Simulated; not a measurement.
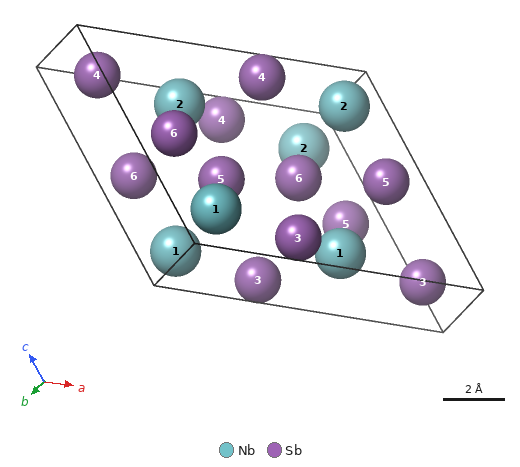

Figure 1. The input geometry (spheres-only view of the cell 2 times as large as that of the calculation, set on its symmetry axes, seen at an oblique angle; atoms are numbered from 1 in the order of the input).

Single-point calculation, with input and output: NbSb₂

- system: NbSb₂ (C2/m, 6 atoms in the cell)
- method: DFT, PBE, plane waves, PAW, spin-orbit coupling

The structure derives from an entry of the Crystallography Open Database. Figures and captions count atoms from 1; the log counts them from 0 in places.

## Input file
```yaml
crystal:
  lattice:
    - [5.1089994884, -1.8149998182, 0.0]
    - [5.1089994884, 1.8149998182, 0.0]
    - [-4.1612695833, 0.0, 7.1988192791]
  atoms:
    - { symbol: Nb, position: [0.1522, 0.1522, 0.1904] }
    - { symbol: Nb, position: [0.8478, 0.8478, 0.8096] }
    - { symbol: Sb, position: [0.4052, 0.4052, 0.1128] }
    - { symbol: Sb, position: [0.5948, 0.5948, 0.8872] }
    - { symbol: Sb, position: [0.8526, 0.8526, 0.4654] }
    - { symbol: Sb, position: [0.1474, 0.1474, 0.5346] }
basis:
  ecutwfc: 420
  ecutrho_ratio: 4
kpoints:
  mp_grid: { grid: [8, 8, 4] }
hamiltonian:
  xc: pbe
scf:
  occupations: { method: gaussian, width: 0.05 }
  mixing: { preconditioner: ldos }
output:
  forces: true
  stress: true
magnetization:
  noncollinear: true
  spin_orbit: true
```

Run on 8 threads of Intel Xeon (Granite Rapids), 32 GiB of memory available, shared host.

Launched with:
```bash
dft run input.yaml --threads 8 --pin off --max-ram 15360MiB --backend cpu --events-out ev --progress --plain --runs-dir out
```

## The program's output
```
Engine: dft, x86_64-unknown-linux-gnu
Pseudopotentials: kind: paw_fr
Pseudopotential: Nb, paw_fr, valence charge 13, recommended cutoff 420 eV (normal), Nb.paw#standard-fr
Pseudopotential: Sb, paw_fr, valence charge 15, recommended cutoff 420 eV (normal), Sb.paw#standard-fr
Functional definition: PBE
  parameter kappa = 0.804
  parameter beta = 0.06672455060314922
  exchange = pbe_x(kappa = kappa, mu = beta*pi^2/3)
  correlation = pbe_c(beta = beta)
non-collinear run that drives no moment, with spin-orbit: no starting moment large enough to seed its density (crystal.atoms[].spin), no starting occupations that ask for one, no magnetisation constraint and no magnetic field, so the semilocal B_xc is pinned to zero
Crystal: 6 atoms, lattice volume = 133.507 Å³
Basis set: ecut = 420 eV, 2585 PW (Γ), exchange–correlation on 80×80×120 points (8 copies of the dense FFT grid, shifted against one another)
Bands: 104, of which v1, the nominal top of the filled ones, is band 86 counted from 1 (85 counted from 0)
Symmetry: 4 space group operations + 4 with time reversal
Magnetic group: BNS 12.59 (UNI 66), of the structure as read, at distance tolerance 5.1e-5 Å
k-points: 78 of 256
Projection manifold: j_resolved (fully-relativistic pseudo-atomic orbitals)
Non-local potential: Nb, projectors of the file, l = 0: 3, l = 1: 4, l = 2: 4, l = 3: 2
Non-local potential: Sb, projectors of the file, l = 0: 2, l = 1: 4, l = 2: 4, l = 3: 4
PAW form: soft (Blöchl's): semilocal exchange-correlation on the pseudo side does not see the compensation charge
PAW one-centre angular grid: Nb, 590 points (default); XC on 64 Gauss nodes
PAW one-centre angular grid: Sb, 590 points (default); XC on 96 Gauss nodes
Initial density: superposition of atomic densities (chi_scale 0.1, normalization cell, long waves kept (reshape's long-wave potential 0.05 eV rms))
Initial wavefunctions: pseudopotential atomic-orbital guess
Functional: x = pbe(κ = 0.804, μ = 0.2195149727645171), c = pbe(β = 0.06672455060314922)
spin=Noncollinear: LDOS preconditioning applied to the charge; magnetization (m_x, m_y, m_z) channels mix plain (no charge-response kernel on spin).
SCF iter   1: F=—  HF=-35056.976567 eV  |F-HF|=—  |Δ(HF+E_count)|=         —  Δρ=3.84e-2  dr2=6.12e0  dr2_m=0.00e0 (ungated)  ethr=3.10e-3  |M|=0.00e0 ∫|m|=0.00e0 μB  |m|>n=0.0e0 m-floor=0.0e0 τ_xc=0.0e0  β_m=1.00  ⟨swp⟩=6.3  Hψ=20188  notcnv=0  defer=100
SCF iter   2: F=—  HF=-35059.217499 eV  |F-HF|=—  |Δ(HF+E_count)|=    2.24e0  Δρ=5.23e-2  dr2=2.06e1  dr2_m=0.00e0 (ungated)  ethr=3.10e-3  |M|=0.00e0 ∫|m|=0.00e0 μB  |m|>n=0.0e0 m-floor=0.0e0 τ_xc=0.0e0  β_m=0.54  ⟨swp⟩=4.8  Hψ=8928  notcnv=0  defer=924  recentre
SCF iter   3: F=—  HF=-35055.864632 eV  |F-HF|=—  |Δ(HF+E_count)|=    3.35e0  Δρ=1.47e-2  dr2=8.71e-1  dr2_m=0.00e0 (ungated)  ethr=3.10e-3  |M|=0.00e0 ∫|m|=0.00e0 μB  |m|>n=0.0e0 m-floor=0.0e0 τ_xc=0.0e0  β_m=0.67  ⟨swp⟩=3.1  Hψ=7998  notcnv=0  defer=908
SCF iter   4: F=—  HF=-35055.722600 eV  |F-HF|=—  |Δ(HF+E_count)|=   1.42e-1  Δρ=2.32e-3  dr2=1.02e-2  dr2_m=0.00e0 (ungated)  ethr=1.01e-3  |M|=0.00e0 ∫|m|=0.00e0 μB  |m|>n=0.0e0 m-floor=0.0e0 τ_xc=0.0e0  β_m=0.64  ⟨swp⟩=2.1  Hψ=5223  notcnv=0  defer=924
SCF iter   5: F=—  HF=-35055.721475 eV  |F-HF|=—  |Δ(HF+E_count)|=   1.12e-3  Δρ=6.58e-4  dr2=1.10e-3  dr2_m=0.00e0 (ungated)  ethr=1.19e-5  |M|=0.00e0 ∫|m|=0.00e0 μB  |m|>n=0.0e0 m-floor=0.0e0 τ_xc=0.0e0  β_m=0.57  ⟨swp⟩=2.0  Hψ=6554  notcnv=0  defer=918
SCF iter   6: F=—  HF=-35055.721242 eV  |F-HF|=—  |Δ(HF+E_count)|=   2.33e-4  Δρ=2.15e-4  dr2=4.36e-5  dr2_m=0.00e0 (ungated)  ethr=1.27e-6  |M|=0.00e0 ∫|m|=0.00e0 μB  |m|>n=0.0e0 m-floor=0.0e0 τ_xc=0.0e0  β_m=0.59  ⟨swp⟩=2.0  Hψ=6327  notcnv=0  defer=918
SCF iter   7: F=—  HF=-35055.721219 eV  |F-HF|=—  |Δ(HF+E_count)|=   2.38e-5  Δρ=8.11e-5  dr2=8.83e-6  dr2_m=0.00e0 (ungated)  ethr=5.07e-8  |M|=0.00e0 ∫|m|=0.00e0 μB  |m|>n=0.0e0 m-floor=0.0e0 τ_xc=0.0e0  β_m=0.58  ⟨swp⟩=2.1  Hψ=6854  notcnv=0  defer=918
SCF iter   8: F=—  HF=-35055.721220 eV  |F-HF|=—  |Δ(HF+E_count)|=   8.77e-7  Δρ=2.01e-5  dr2=3.51e-7  dr2_m=0.00e0 (ungated)  ethr=1.03e-8  |M|=0.00e0 ∫|m|=0.00e0 μB  |m|>n=0.0e0 m-floor=0.0e0 τ_xc=0.0e0  β_m=0.62  ⟨swp⟩=2.0  Hψ=4708  notcnv=0  defer=918
SCF iter   9: F=-35055.721220 eV  HF=-35055.721220 eV  |F-HF|=1.19e-9  |Δ(HF+E_count)|=   1.59e-7  Δρ=4.49e-6  dr2=1.63e-8  dr2_m=0.00e0 (ungated)  ethr=1.16e-10  |M|=0.00e0 ∫|m|=0.00e0 μB  |m|>n=0.0e0 m-floor=0.0e0 τ_xc=0.0e0  ⟨swp⟩=4.0  Hψ=12245  notcnv=0
SCF 1 converged in 9 iterations: F = -35055.721220 eV  dr2 = 1.63e-8
  greatest PAW one-centre occupation: 0.998 electrons in one spin orbital (limit 2), on the Nb atom at site 1 (counted from 0), in its partial waves of l = 0
```

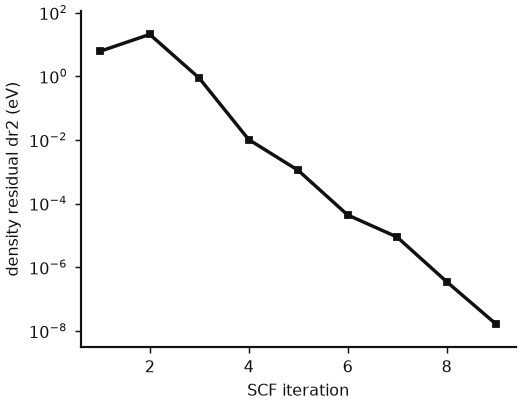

Figure 2. Convergence of the self-consistent field: density residual dr2 against the SCF iteration. The residual comes down, with one marked jump up, by a factor of about 3, at step 2.

```
SCF converged after 9 iterations
Magnetization: |M| = 0.0000 μB,  M = (+0.0000, +0.0000, +0.0000) μB
Absolute magnetization: 0.0000 μB (∫|m|)
  site 0: m = (+0.0000, +0.0000, +0.0000) μB, |m| = 0.0000 μB  (R = 1.17 Å)
  site 1: m = (+0.0000, +0.0000, +0.0000) μB, |m| = 0.0000 μB  (R = 1.17 Å)
  site 2: m = (+0.0000, +0.0000, +0.0000) μB, |m| = 0.0000 μB  (R = 1.20 Å)
  site 3: m = (+0.0000, +0.0000, +0.0000) μB, |m| = 0.0000 μB  (R = 1.20 Å)
  site 4: m = (+0.0000, +0.0000, +0.0000) μB, |m| = 0.0000 μB  (R = 1.14 Å)
  site 5: m = (+0.0000, +0.0000, +0.0000) μB, |m| = 0.0000 μB  (R = 1.14 Å)
Free energy (F): -35055.721220 eV
Harris-Foulkes:  -35055.721220 eV  (|F-HF|=1.19e-9)
Internal energy: -35055.719634 eV  (E = F + TS)
E sigma→0 (E₀):  -35055.720427 eV
Entropy (-TS):   -0.001586 eV (-0.264 meV/atom)
Fermi energy:    14.311289 eV
--- Per-component energies (eV) ---
  E_band       = -642.619458
  E_kinetic    = 1624.006459
  E_local      = -7084.966231  (includes V_loc(G=0)·N_el)
  E_nonlocal   = 1696.955102
  E_hartree    = 3071.632012
  E_xc         = -908.469799
  E_vxc        = -815.937561  (∫ρ·V_xc dr)
  E_paw        = -24468.120809  (= ΣΔE_a)
  E_vpaw       = -2205.942214  (= ΣTr[D̂ρ^β])
  E_aug_tail   = 0.000007  (compensation charges beyond the density's cutoff)
  E_ewald      = -8986.756374
  E_smearing   = -0.001586  (= −TS)
  E_closure    = 0.000000  (closes the sum)
  Σ components = -35055.721220   (vs F -35055.721220, Δ=0.00e0)
--- Forces (eV/Å), atoms counted from 1 ---
  atom   1  Nb    -0.01194018     0.00000000    -0.04792713
  atom   2  Nb     0.01194018     0.00000000     0.04792713
  atom   3  Sb    -0.05198311     0.00000000     0.05972922
  atom   4  Sb     0.05198311     0.00000000    -0.05972922
  atom   5  Sb    -0.09854610     0.00000000    -0.06132128
  atom   6  Sb     0.09854610     0.00000000     0.06132128
  max |Σ_I F_I| component: 1.39e-17 eV/Å
--- Stress (GPa, compression-positive) ---
        4.644105       0.000000      -0.049522
        0.000000       3.438752       0.000000
       -0.049522       0.000000       3.814408
  P = ⅓ Tr σ = 3.9658 GPa (39.658 kbar)
```

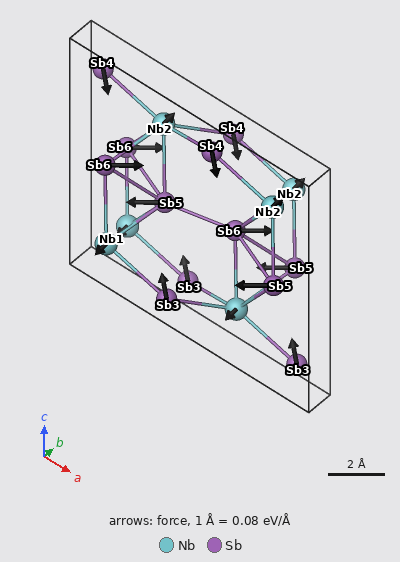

Figure 3. Forces on the atoms as black arrows (ball-and-stick view of the cell 2 times as large as that of the calculation, set on its symmetry axes, seen slightly off an axis; atoms are numbered from 1 in the order of the input). The largest act on Sb5, Sb6 (0.12 eV/Å); Sb3, Sb4 (0.08 eV/Å); Nb1, Nb2 (0.05 eV/Å). The geometry is not a stationary point of this energy.

## Key numbers

```csv
quantity,value
outcome,converged
space group (tolerance 0.01 Å),C2/m (12)
electrons treated,86
free energy,−35055.7212 eV
Fermi energy,14.311 eV
net moment of the cell,0.00 μB
integrated absolute moment,0.00 μB
pressure,3.97 GPa
largest force (length of the vector),0.116 eV/Å
wall time,13 s (CPU time 1.7 min)
peak memory,2.8 GiB
```

## Notes

Settings chosen away from the usual ones: scf.mixing.preconditioner = "ldos".
